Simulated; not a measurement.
# How volume shifts the phonons of ZrRu

ZrRu, cubic, space group Pm3̄m (No. 221); a = 3.232 Å. Phonons computed with PBEsol in the unnamed code at this volume V and at 0.97 and 1.03 V.

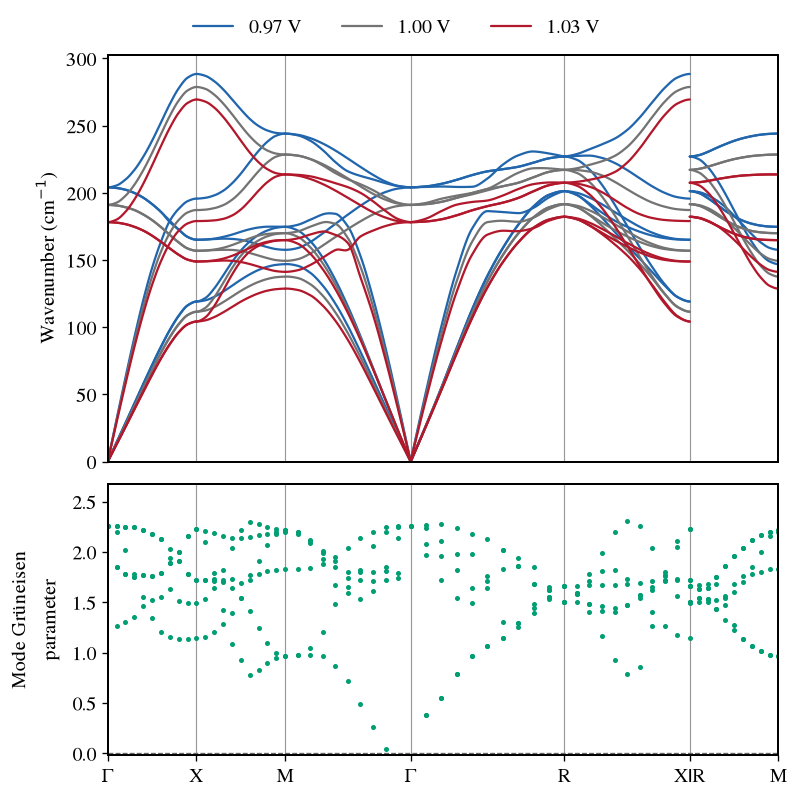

From 97 to 103 % of the volume the highest frequency goes from 288 cm⁻¹ to 270 cm⁻¹. Every branch softens as the crystal expands. The lower panel gives the mode Grüneisen parameters, −d ln ω / d ln V, one dot for each branch and wavevector. Their median on this path is 1.72.

Wall times in the study that this comes from, which may hold more runs than are used here (unnamed code, PBEsol, ZrRu, 2 atoms, cutoff 420 eV), all on 4 threads of Arm Neoverse V1, shared host:

| run | k-mesh | q-mesh | runs | wall time |
| --- | --- | --- | --- | --- |
| SCF | 6×6×6 | – | 1 | 3.6 s |
| cell relaxation | 14×14×14 | – | 1 | 6.8 s |
| cell relaxation | 16×16×16 | – | 1 | 6.6 s |
| DFPT phonons | 16×16×16 | – | 1 | 20 s |
| DFPT phonons | 16×16×16 | 4×4×4 | 3 | 10 to 11 min each |
| SCF | 16×16×16 | – | 2 | 2.3 to 2.4 s each |
